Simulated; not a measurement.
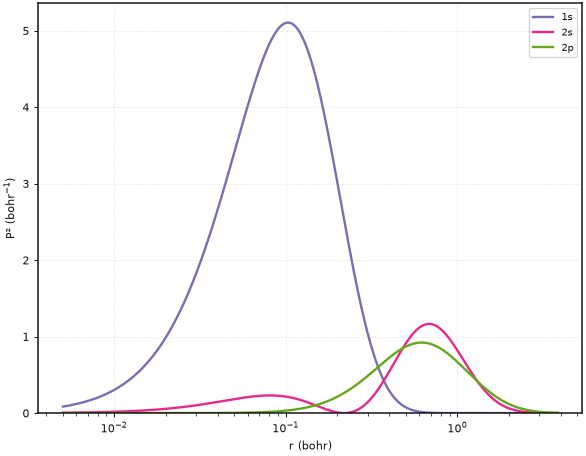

System: atomic neon (Ne), configuration [He] 2s2 2p6. Theory: scalar-relativistic Kohn-Sham, LDA (Slater exchange, Perdew-Wang correlation), spin-polarised, spherical densities, point nucleus (computed with the in-house radial solver).

The plot shows the radial probability densities P² of 2s, 2p and 1s.

What does the plot show?

Answer. 1s: outer maximum at 0.103 bohr, ⟨r⟩ = 0.159 bohr, 0 nodes, eigenvalue −825.8 eV; 2s: outer maximum at 0.683 bohr, ⟨r⟩ = 0.902 bohr, 1 node, eigenvalue −36.1 eV; 2p: outer maximum at 0.619 bohr, ⟨r⟩ = 0.981 bohr, 0 nodes, eigenvalue −13.5 eV.

Timing: the run behind this needed 0.1 s of wall time on one thread (processor not recorded).
